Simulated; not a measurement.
# Atoms in MnO₂

Pyrolusite (MnO₂) in the tetragonal space group P4₂/mnm, with a = 4.459 Å and c = 2.948 Å. Cell and atoms were relaxed with PBE+U.

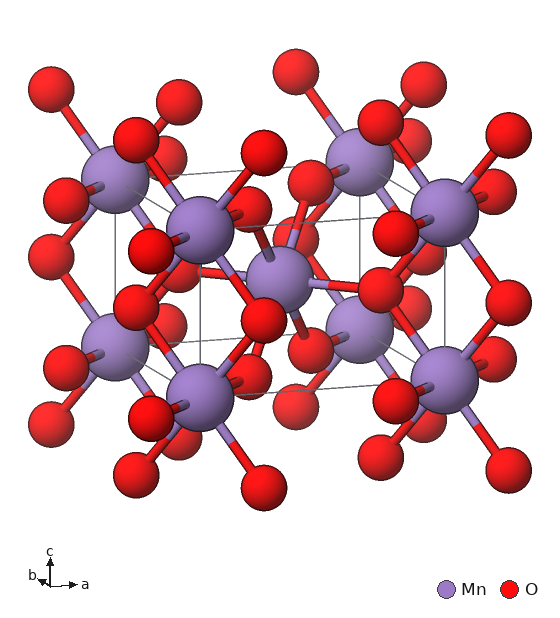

The frame is the conventional cell. Atoms beyond the cell are drawn where they complete the neighbours of those inside.

## Exercises

1. By how many O atoms is Mn surrounded, and in which shape?
2. And seen from O: to which atoms is it bound?
3. Which formula do these two numbers give?

## Answers

1. Six O, at the corners of a distorted octahedron, 1.92–1.93 Å away.
2. To three Mn.
3. Each Mn has 6 bonds to O and each O has 3 to Mn, so there are 6/3 = 2 O for each Mn: MnO₂.

The relaxed cell's volume is 5.0 % larger than the measured one.

The run (cell relaxation, PBE+U, spin-polarised, MnO2, 6 atoms, k-mesh 6×6×9, cutoff 420 eV) took 21 s on 4 threads of Intel Xeon Platinum 8559C (Emerald Rapids), shared host.
